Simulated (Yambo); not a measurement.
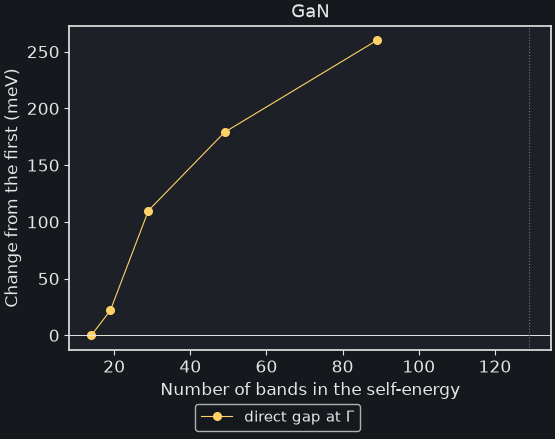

G0W0 gaps of zincblende GaN, space group F-43m, 2 atoms in the primitive cell (cubic a = 4.507 Å) as the number of bands in the self-energy is raised, all else fixed. Method: LDA, PseudoDojo 0.4.1 SR LDA standard, no spin polarisation, no spin-orbit coupling, 4×4×4 k mesh, 1143 eV cutoff, fixed occupations (Yambo 5.3.0).

```
number of bands in the self-energy  direct gap at Γ (eV)
                                14                 2.117
                                19                 2.139
                                29                 2.227
                                49                 2.296
                                89                 2.377
```

**Estimate the values at 129 (dotted line), and the limit.**

Lines in 1/N (N being the number of bands in the self-energy) through the last three points give 2.390 eV for the direct gap at Γ. The run gives 2.418 eV. The same form through the last three runs, this one included, points to 2.49 eV in the limit of this setting, but the form missed the last run by 0.03 eV, so that limit is no better.

The k mesh is coarse (spacing up to 0.60 Å⁻¹), so the values aren't converged. The potentials hold a filled d shell without the s and p states of that shell, which can shift GW and Hartree-Fock gaps by tenths of an eV. The usual form of GaN is wurtzite. The settings that aren't varied aren't converged either.

Cost: 6 timed runs behind this (inputs of 2 atoms) took 6.7 s to 2.1 min of wall time each (median 14 s), on one thread of Arm Neoverse V1. The hosts were shared with other jobs, which can slow a run. The ground-state runs before Yambo's aren't counted.
